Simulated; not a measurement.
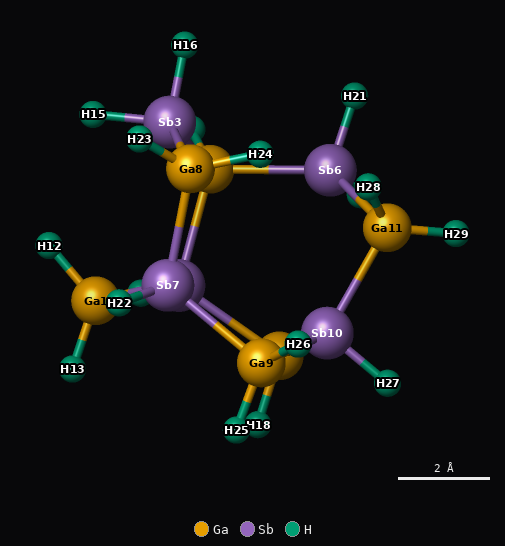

The structure as given in the input (ball-and-stick view, seen at a tilt; atoms are numbered from 1 in the order of the input). Sticks mark near contacts. Bond lengths as drawn: Ga–H 1.58 to 1.59 Å, Ga–Sb 2.65 to 2.74 Å and H–Sb 1.72 to 1.73 Å.

**Ga6Sb5H18 (charge −1): molecular dynamics**

- system: Ga6Sb5H18 (Ga6Sb5 wurtzite ring sphere), charge −1
- method: RKS PBE/def2-SVP

The geometry comes from this level: PBE-D4/def2-SVP. Figures and captions count atoms from 1; the log counts them from 0 in places.

## What the program printed
```
Functional definition: PBE
  name "PBE"
  cite "Perdew, Burke & Ernzerhof, Phys. Rev. Lett. 77, 3865 (1996) doi:10.1103/PhysRevLett.77.3865"
  parent pbe
  parameter kappa = 0.804
  parameter beta = 0.06672455060314922
  exchange = pbe_x(kappa = kappa, mu = beta*pi^2/3)
  correlation = pbe_c(beta = beta)
these checks for a lower state are left out or cut short: starts
3010 factors; integrals over basis functions are off by at most 3.6e-1 eV
mean field evaluation 1: about -347155.6589 eV, gradient 8.0e1 eV
mean field evaluation 2: about -347133.6431 eV, gradient 1.3e2 eV
mean field evaluation 4: about -347165.8198 eV, gradient 6.7e0 eV
mean field evaluation 8: about -347165.9334 eV, gradient 1.8e-1 eV
mean field evaluation 16: about -347165.9335 eV, gradient 3.9e-5 eV
mean field -347165.93349798 eV, -12758.1127385294 hartree, gradient 3.9e-5 eV, S^2 0.000000; 0 other end points of the search recorded, 0 dependent functions left out
the calculation of the forces begins
reference -347165.93358758 eV, -12758.1127418222 hartree; 160, 160 occupied and 252, 252 virtual orbitals, 3010 factors
md step     0: t =     0.00 fs  T =   965.5 K  F+E_penalty+E_count = -347165.93349798 eV  E_kin = 3.619280 eV  (28 SCF iters)
these checks for a lower state are left out or cut short: starts, cluster_reference, orbital_swaps, neighbouring_geometries, increment
3010 factors; integrals over basis functions are off by at most 3.7e-1 eV
mean field -347165.90430603 eV, -12758.1116657448 hartree, gradient 4.5e-5 eV, S^2 0.000000; 0 other end points of the search recorded, 0 dependent functions left out
[... from here on the field's lines of each further geometry are left out, up to the last ...]
md step     1: t =     0.50 fs  T =   986.6 K  F+E_penalty+E_count = -347165.90430603 eV  E_kin = 3.698343 eV  (28 SCF iters)
md step     2: t =     1.00 fs  T =   950.8 K  F+E_penalty+E_count = -347165.82148188 eV  E_kin = 3.564029 eV  (28 SCF iters)
md step     3: t =     1.50 fs  T =   915.0 K  F+E_penalty+E_count = -347165.69315061 eV  E_kin = 3.429901 eV  (28 SCF iters)
md step     4: t =     2.00 fs  T =   848.2 K  F+E_penalty+E_count = -347165.53259160 eV  E_kin = 3.179428 eV  (28 SCF iters)
md step     5: t =     2.50 fs  T =   806.0 K  F+E_penalty+E_count = -347165.35994300 eV  E_kin = 3.021395 eV  (27 SCF iters)
md step     6: t =     3.00 fs  T =   778.0 K  F+E_penalty+E_count = -347165.18840923 eV  E_kin = 2.916230 eV  (27 SCF iters)
md step     7: t =     3.50 fs  T =   777.9 K  F+E_penalty+E_count = -347165.02593505 eV  E_kin = 2.916096 eV  (27 SCF iters)
md step     8: t =     4.00 fs  T =   752.0 K  F+E_penalty+E_count = -347164.88134670 eV  E_kin = 2.818815 eV  (27 SCF iters)
md step     9: t =     4.50 fs  T =   739.3 K  F+E_penalty+E_count = -347164.76533927 eV  E_kin = 2.771124 eV  (27 SCF iters)
md step    10: t =     5.00 fs  T =   709.1 K  F+E_penalty+E_count = -347164.68557951 eV  E_kin = 2.658036 eV  (28 SCF iters)
md step    11: t =     5.50 fs  T =   687.7 K  F+E_penalty+E_count = -347164.64683359 eV  E_kin = 2.577796 eV  (28 SCF iters)
md step    12: t =     6.00 fs  T =   675.5 K  F+E_penalty+E_count = -347164.64028604 eV  E_kin = 2.532118 eV  (28 SCF iters)
md step    13: t =     6.50 fs  T =   681.4 K  F+E_penalty+E_count = -347164.65024879 eV  E_kin = 2.554243 eV  (26 SCF iters)
md step    14: t =     7.00 fs  T =   684.3 K  F+E_penalty+E_count = -347164.66561257 eV  E_kin = 2.565196 eV  (28 SCF iters)
the calculation of the forces begins
reference -347164.68328061 eV, -12758.0667938885 hartree; 160, 160 occupied and 252, 252 virtual orbitals, 3010 factors
these checks for a lower state are left out or cut short: starts
3010 factors; integrals over basis functions are off by at most 4.1e-1 eV
mean field -347164.68319149 eV, -12758.0667906132 hartree, gradient 4.0e-5 eV, S^2 0.000000; 0 other end points of the search recorded, 0 dependent functions left out
the calculation of the forces begins
reference -347164.68328061 eV, -12758.0667938885 hartree; 160, 160 occupied and 252, 252 virtual orbitals, 3010 factors
md step    15: t =     7.50 fs  T =   685.7 K  F+E_penalty+E_count = -347164.68319149 eV  E_kin = 2.570459 eV  (13 SCF iters)
```

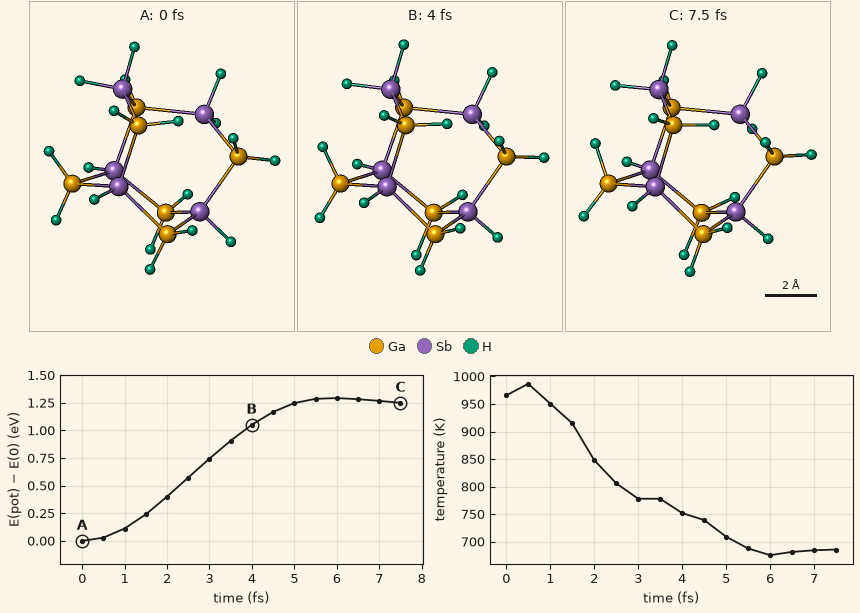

Frames of the molecular dynamics (ball-and-stick, seen at a tilt) above the curves, on which the letters mark them. The trajectory kept here has 16 frames over 7.5 fs. The temperature starts at 966 K, ranges from 675 to 987 K and averages 702 K over the second half. The potential energy ends 1.250 eV above its first value. After an unweighted best fit of the last frame on the first, the root-mean-square displacement is 0.24 Å, and H12 has moved furthest (0.58 Å).

```
Total energy: -347164.68328061 eV, -12758.0667938885 hartree
Atom 0 at     0.224487    -2.610871    -2.051778 Å, force    -0.467806    -0.634767     0.432025 eV/Å
Atom 1 at    -1.901900    -1.089980    -1.228380 Å, force    -0.554768     0.239108    -0.696127 eV/Å
Atom 2 at     0.228138    -2.241576     2.173098 Å, force    -0.589875    -0.603098     0.608624 eV/Å
Atom 3 at    -2.176984    -1.259205     1.344369 Å, force     1.036341     0.890623     0.127466 eV/Å
Atom 4 at    -2.154433     1.467707    -2.065780 Å, force    -0.610957     0.928651    -0.890321 eV/Å
Atom 5 at    -1.861889     1.308787     2.187564 Å, force    -0.101418     0.186026     0.771357 eV/Å
Atom 6 at     2.209851    -1.060351    -1.173439 Å, force    -0.140470    -0.107890    -0.157558 eV/Å
Atom 7 at     2.733467    -1.412208     1.449537 Å, force     0.188580     0.639874    -0.195968 eV/Å
Atom 8 at     2.428910     1.405144    -2.157688 Å, force     0.300503     0.565859     0.204880 eV/Å
Atom 9 at     0.170415     2.469495    -1.176442 Å, force    -0.126318     0.229503    -0.081160 eV/Å
Atom 10 at     0.152719     3.014328     1.440916 Å, force    -0.403328     0.315909     0.270211 eV/Å
Atom 11 at    -0.266812    -3.665971    -0.848007 Å, force     0.556554     0.131213    -0.702777 eV/Å
Atom 12 at     0.298384    -3.010290    -3.616306 Å, force    -0.103693     0.126500     0.417612 eV/Å
Atom 13 at    -3.422746    -1.921487    -1.508178 Å, force     0.301513     0.105082    -0.141527 eV/Å
Atom 14 at    -0.232698    -3.850995     1.598712 Å, force     0.414253     0.369676     0.493279 eV/Å
Atom 15 at    -0.003479    -2.428513     3.964311 Å, force     0.197185    -0.099359    -0.939858 eV/Å
Atom 16 at    -3.368248    -1.855683     2.055440 Å, force    -0.803608    -0.636433     0.469495 eV/Å
Atom 17 at    -2.125623     1.478913    -3.880943 Å, force    -0.145775    -0.021672     1.752565 eV/Å
Atom 18 at    -3.172779     2.536514    -1.139570 Å, force     0.455552    -0.966813    -0.835956 eV/Å
Atom 19 at    -3.286574     2.108301     1.619605 Å, force     0.034101    -0.069767     0.225656 eV/Å
Atom 20 at    -2.138449     1.490130     3.987570 Å, force     0.000810    -0.159927    -1.047586 eV/Å
Atom 21 at     3.534724    -1.724166    -2.038795 Å, force     0.124229    -0.198728     0.070125 eV/Å
Atom 22 at     3.978236    -2.366413     1.575867 Å, force    -0.066013    -0.308751     0.194869 eV/Å
Atom 23 at     2.780283     0.064709     2.078934 Å, force    -0.088834    -0.314366     0.050017 eV/Å
Atom 24 at     2.512699     1.494980    -3.730221 Å, force    -0.146255    -0.160142    -0.177339 eV/Å
Atom 25 at     3.660303     2.058101    -1.376668 Å, force     0.012905    -0.042899     0.039323 eV/Å
Atom 26 at    -0.107340     4.088352    -1.717667 Å, force     0.156489    -0.047403    -0.152052 eV/Å
Atom 27 at     1.457126     2.335281     2.017975 Å, force     0.048421     0.157831     0.227429 eV/Å
Atom 28 at    -0.580674     4.401282     1.970536 Å, force     0.521680    -0.513839    -0.336704 eV/Å
Dipole moment:    -0.299384    -0.683973     0.777559 e Å
Checks for a lower state left out: starts
```

## Trajectory as extended XYZ (Å, eV, eV/Å), 3 of the 16 frames kept, from step=0 to step=15
```
29
Properties=species:S:1:pos:R:3:forces:R:3 step=0 time_fs=0.0 energy=-347165.93350 temperature=965.5
Ga    0.2023   -2.6122   -2.0649    0.0098  -0.0712  -0.0625
Sb   -1.8783   -1.0854   -1.2648   -0.0681  -0.0376  -0.0566
Sb    0.2085   -2.2660    2.1844    0.0111  -0.0787   0.0779
Ga   -2.1400   -1.2361    1.3712   -0.0509  -0.0316   0.0263
Ga   -2.1648    1.4793   -2.0662   -0.0559   0.0393  -0.0617
Sb   -1.8600    1.3128    2.1841   -0.0625   0.0469   0.0792
Sb    2.2240   -1.0836   -1.1631    0.0790  -0.0335  -0.0391
Ga    2.6919   -1.3714    1.4521    0.0695  -0.0129   0.0436
Ga    2.4467    1.4156   -2.1428    0.0607   0.0305  -0.0353
Sb    0.1691    2.4680   -1.1646    0.0069   0.0861  -0.0412
Ga    0.1603    3.0109    1.4517    0.0235   0.0702   0.0447
H     0.1481   -3.9664   -1.2290   -0.0039  -0.0127  -0.0093
H     0.2116   -2.6343   -3.6524   -0.0032  -0.0134  -0.0072
H    -3.3138   -1.9160   -1.7460   -0.0080  -0.0047  -0.0099
H     0.0579   -3.9373    1.8149   -0.0051  -0.0158   0.0160
H     0.0724   -2.4815    3.8937    0.0025  -0.0018   0.0136
H    -3.3878   -1.9592    2.0326   -0.0134  -0.0063   0.0115
H    -2.1790    1.4954   -3.6536   -0.0125   0.0061  -0.0086
H    -3.3662    2.1085   -1.2318   -0.0118   0.0035  -0.0086
H    -3.3816    2.0190    1.8123   -0.0165   0.0042   0.0158
H    -2.1165    1.3037    3.8931   -0.0004   0.0031   0.0128
H     3.5953   -1.9110   -1.8069    0.0056  -0.0043  -0.0074
H     3.6611   -2.5899    1.7684    0.0078  -0.0047   0.0096
H     2.7925    0.0005    2.2369    0.0154  -0.0104   0.0044
H     2.3237    1.3402   -3.7255    0.0053   0.0054  -0.0083
H     3.6824    2.1306   -1.4456    0.0168   0.0107  -0.0058
H     0.1348    4.0704   -1.8053    0.0000   0.0083  -0.0074
H     1.3991    2.4055    2.2308   -0.0015   0.0169   0.0054
H    -0.4034    4.4609    1.7744   -0.0003   0.0083   0.0083
29
Properties=species:S:1:pos:R:3:forces:R:3 step=8 time_fs=4.0 energy=-347164.88135 temperature=752.0
Ga    0.2135   -2.6132   -2.0565   -0.2049  -0.2037   0.3534
Sb   -1.8903   -1.0889   -1.2441   -0.8323  -0.1488  -0.5653
Sb    0.2190   -2.2528    2.1793   -0.3887  -0.5634   0.8702
Ga   -2.1580   -1.2495    1.3576    0.7868   0.6532  -0.0376
Ga   -2.1584    1.4716   -2.0658   -0.6930   0.6914  -1.0003
Sb   -1.8611    1.3115    2.1844   -0.2190   0.1675   0.9446
Sb    2.2171   -1.0714   -1.1689   -0.9314   0.4088   0.3974
Ga    2.7138   -1.3943    1.4524   -0.1322   0.9677  -0.0509
Ga    2.4384    1.4079   -2.1526    0.6209   0.5285   0.6409
Sb    0.1707    2.4699   -1.1706    0.1751  -2.1176   0.7445
Ga    0.1571    3.0136    1.4465   -0.7880   0.7235   0.0294
H    -0.0991   -3.8001   -1.0141    0.2389  -0.0394  -0.2243
H     0.2732   -2.8347   -3.6159   -0.0498  -0.0014  -0.0864
H    -3.4289   -1.9399   -1.6193    0.6754   0.3375   0.0586
H    -0.1244   -3.9009    1.6668    0.2572   0.3600   0.3603
H     0.0230   -2.4576    3.9941    0.1571  -0.0208  -1.1137
H    -3.3583   -1.9020    2.0249   -0.6984  -0.5057   0.3940
H    -2.1407    1.4984   -3.8853   -0.1174  -0.0232   1.7800
H    -3.3149    2.3582   -1.1438    0.6396  -0.7039  -0.7712
H    -3.3465    2.0713    1.7242    0.0951  -0.0733   0.1502
H    -2.1192    1.4069    3.9967    0.0569  -0.0975  -1.0688
H     3.4985   -1.7844   -1.9188    0.9570  -0.6137  -0.4528
H     3.8268   -2.4505    1.6489    0.2692  -0.4656   0.2009
H     2.7862    0.0774    2.1415   -0.0677  -0.5182  -0.1065
H     2.4281    1.4165   -3.7192   -0.0583  -0.0627  -0.2938
H     3.7234    2.0915   -1.3676   -0.4927  -0.2596  -0.3103
H     0.0347    3.9628   -1.6822   -0.1428   2.3260  -0.9377
H     1.4081    2.3835    2.0966    0.4306  -0.0868   0.3598
H    -0.5344    4.4660    1.8756    0.4569  -0.6588  -0.2645
29
Properties=species:S:1:pos:R:3:forces:R:3 step=15 time_fs=7.5 energy=-347164.68319 temperature=685.7
Ga    0.2245   -2.6109   -2.0518   -0.4678  -0.6348   0.4320
Sb   -1.9019   -1.0900   -1.2284   -0.5548   0.2391  -0.6961
Sb    0.2281   -2.2416    2.1731   -0.5899  -0.6031   0.6086
Ga   -2.1770   -1.2592    1.3444    1.0363   0.8906   0.1275
Ga   -2.1544    1.4677   -2.0658   -0.6110   0.9287  -0.8903
Sb   -1.8619    1.3088    2.1876   -0.1014   0.1860   0.7714
Sb    2.2099   -1.0604   -1.1734   -0.1405  -0.1079  -0.1576
Ga    2.7335   -1.4122    1.4495    0.1886   0.6399  -0.1960
Ga    2.4289    1.4051   -2.1577    0.3005   0.5659   0.2049
Sb    0.1704    2.4695   -1.1764   -0.1263   0.2295  -0.0812
Ga    0.1527    3.0143    1.4409   -0.4033   0.3159   0.2702
H    -0.2668   -3.6660   -0.8480    0.5566   0.1312  -0.7028
H     0.2984   -3.0103   -3.6163   -0.1037   0.1265   0.4176
H    -3.4227   -1.9215   -1.5082    0.3015   0.1051  -0.1415
H    -0.2327   -3.8510    1.5987    0.4143   0.3697   0.4933
H    -0.0035   -2.4285    3.9643    0.1972  -0.0994  -0.9399
H    -3.3682   -1.8557    2.0554   -0.8036  -0.6364   0.4695
H    -2.1256    1.4789   -3.8809   -0.1458  -0.0217   1.7526
H    -3.1728    2.5365   -1.1396    0.4556  -0.9668  -0.8360
H    -3.2866    2.1083    1.6196    0.0341  -0.0698   0.2257
H    -2.1384    1.4901    3.9876    0.0008  -0.1599  -1.0476
H     3.5347   -1.7242   -2.0388    0.1242  -0.1987   0.0701
H     3.9782   -2.3664    1.5759   -0.0660  -0.3088   0.1949
H     2.7803    0.0647    2.0789   -0.0888  -0.3144   0.0500
H     2.5127    1.4950   -3.7302   -0.1463  -0.1601  -0.1773
H     3.6603    2.0581   -1.3767    0.0129  -0.0429   0.0393
H    -0.1073    4.0884   -1.7177    0.1565  -0.0474  -0.1521
H     1.4571    2.3353    2.0180    0.0484   0.1578   0.2274
H    -0.5807    4.4013    1.9705    0.5217  -0.5138  -0.3367
```

This output came from the following input.

## Input file
```yaml
crystal:
  periodic: [false, false, false]
  atoms:
    - {symbol: Ga, position_ang: [0.202342, -2.612157, -2.064905]}
    - {symbol: Sb, position_ang: [-1.878325, -1.085363, -1.264837]}
    - {symbol: Sb, position_ang: [0.208490, -2.266021, 2.184416]}
    - {symbol: Ga, position_ang: [-2.140036, -1.236057, 1.371234]}
    - {symbol: Ga, position_ang: [-2.164803, 1.479255, -2.066222]}
    - {symbol: Sb, position_ang: [-1.860004, 1.312848, 2.184117]}
    - {symbol: Sb, position_ang: [2.223998, -1.083560, -1.163096]}
    - {symbol: Ga, position_ang: [2.691884, -1.371445, 1.452092]}
    - {symbol: Ga, position_ang: [2.446734, 1.415586, -2.142843]}
    - {symbol: Sb, position_ang: [0.169135, 2.468026, -1.164619]}
    - {symbol: Ga, position_ang: [0.160296, 3.010922, 1.451729]}
    - {symbol: H, position_ang: [0.148127, -3.966430, -1.229018]}
    - {symbol: H, position_ang: [0.211592, -2.634310, -3.652352]}
    - {symbol: H, position_ang: [-3.313819, -1.915986, -1.746024]}
    - {symbol: H, position_ang: [0.057874, -3.937277, 1.814938]}
    - {symbol: H, position_ang: [0.072378, -2.481543, 3.893685]}
    - {symbol: H, position_ang: [-3.387770, -1.959159, 2.032604]}
    - {symbol: H, position_ang: [-2.178953, 1.495406, -3.653609]}
    - {symbol: H, position_ang: [-3.366232, 2.108459, -1.231806]}
    - {symbol: H, position_ang: [-3.381574, 2.018978, 1.812272]}
    - {symbol: H, position_ang: [-2.116538, 1.303749, 3.893150]}
    - {symbol: H, position_ang: [3.595347, -1.911016, -1.806852]}
    - {symbol: H, position_ang: [3.661107, -2.589885, 1.768425]}
    - {symbol: H, position_ang: [2.792541, 0.000500, 2.236946]}
    - {symbol: H, position_ang: [2.323711, 1.340187, -3.725472]}
    - {symbol: H, position_ang: [3.682390, 2.130634, -1.445638]}
    - {symbol: H, position_ang: [0.134846, 4.070442, -1.805333]}
    - {symbol: H, position_ang: [1.399126, 2.405545, 2.230800]}
    - {symbol: H, position_ang: [-0.403363, 4.460874, 1.774417]}
basis:
  gaussian: {orbitals: def2-SVP, fitting: {mean_field: def2-universal-jkfit}}
total_charge: -1
hamiltonian: {xc: {name: PBE}}
md: {timestep: 0.5 fs, n_steps: 15, ensemble: nvt_langevin, temperature: 1000, initial_velocities: maxwell_boltzmann, friction: 0.01, seed: 926}
scf: {omitted_lower_state_checks: [starts]}
```

Launch command:
```bash
dft run in.yaml --threads 2 --pin off --events-out ev --progress --plain --max-ram 32768MiB --backend cuda --devices 0, --max-vram 18GiB
```

## Results in brief

```json
{"quantity": "outcome", "value": "finished"}
{"quantity": "mean temperature over the second half", "value": "702 K"}
{"quantity": "trajectory", "value": "15 steps, 7.5 fs"}
{"quantity": "ensemble", "value": "nvt_langevin"}
{"quantity": "temperature in the input", "value": "1000 K"}
{"quantity": "time step", "value": "0.5 fs"}
{"quantity": "potential energy (last step)", "value": "−347164.6833 eV"}
{"quantity": "SCF solution under orbital rotations (last step)", "value": "stable"}
{"quantity": "largest force (length of the vector) (last step)", "value": "1.759 eV/Å"}
{"quantity": "hardware", "value": "2 CPU threads, shared host"}
{"quantity": "wall time", "value": "53 s (CPU time 81 s)"}
{"quantity": "peak memory", "value": "0.96 GiB"}
```

So short a trajectory is not equilibrated. The logged temperature at the start can lie below the typed one, since it is counted over all degrees of freedom.

Hardware: one NVIDIA H100 GPU, with 2 threads of AMD EPYC 7R13. The machine and GPU were shared, and the program was a development build.
